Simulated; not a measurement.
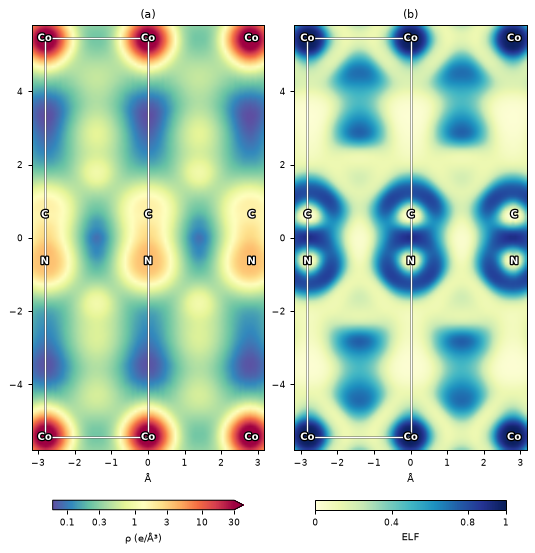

CoCN. (a) valence pseudo-density; (b) electron localisation function on the (010) plane of the conventional cell.

Space group R3m; a structure from a database of computed crystals, not necessarily the ambient phase; computed pressure about −15 GPa in this cell; the program warned that a starting moment wasn't kept; spin-polarised, but the moments vanished.

Computed with an electronic-structure code, Kohn-Sham DFT of a periodic cell, PBEsol, built-in PAW.

The density is the valence pseudo-density of a PAW calculation; it isn't the true density close to the nuclei.

Question: Interpret the plot.

Answer:
- Atoms in the plane: Co, N and C.
- Atoms just off the plane (Co, 0.8 Å away, N, 0.8 Å away and C, 0.8 Å away) can leave unmarked features too.
- C–N (1.27 Å): ρ is about 2.8 e/Å³ halfway; the ELF peaks at about 0.90 between the atoms.
- Between the atoms the lowest density in this plane is 0.06 e/Å³.
- The features right at Co lie inside the PAW spheres, where the map follows smoothed inner orbitals and isn't to be read closely.

Run time: a run of the PBEsol single point behind this (3 atoms in its input) took 22 s (wall time) on one thread of Intel Xeon at 2.3 GHz, with a peak memory of 0.49 GiB. The host was shared with other jobs. The program was a development build.
